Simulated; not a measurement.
# MgI₂ splits light in two

MgI₂, trigonal, space group P3̄m1 (No. 164), a = 4.140 Å and c = 6.880 Å. The run used PBE, from independent transitions between the bands, on a mesh of 9 × 9 × 4 k-points.

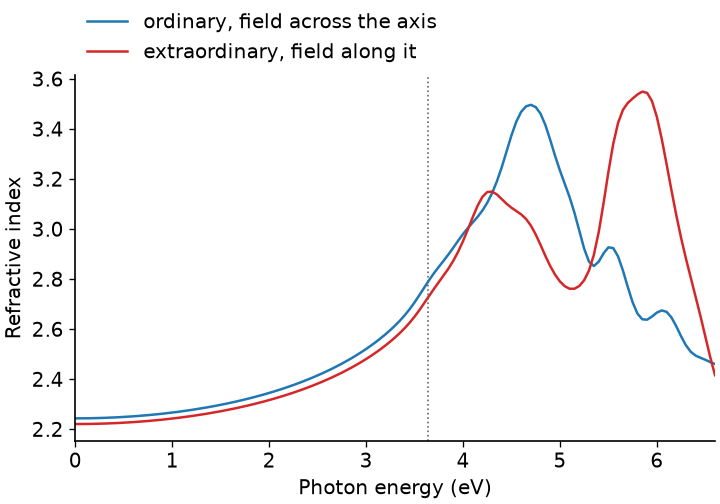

| photon energy (eV) | ordinary | extraordinary | difference |
| --- | --- | --- | --- |
| 0 | 2.243 | 2.221 | −0.022 |
| 1 | 2.267 | 2.243 | −0.024 |
| 2 | 2.345 | 2.317 | −0.028 |
| 3 | 2.521 | 2.481 | −0.040 |

In this calculation the crystal is optically negative below the gap: light polarised along the optic axis sees the lower index, and the difference far below the gap is −0.022. At 3.5 eV, just below the smallest vertical gap on the mesh of 3.64 eV, it is −0.057. The dotted line marks that gap. The run leaves out local fields, which act differently on the two directions, so the difference may come out otherwise with them.

Weak waves in the curves can still stem from the k-mesh. Excitons, which would raise the index near the gap, are left out. Since PBE tends to underestimate gaps, a measured index is probably lower. Spin–orbit coupling, sizeable for I, isn't included.

The run (SCF and optical response, PBE, MgI2, 3 atoms, k-mesh 6×6×4, cutoff 420 eV, dense mesh 9×9×4) took 39 s on 4 threads of Arm Neoverse V1, shared host.
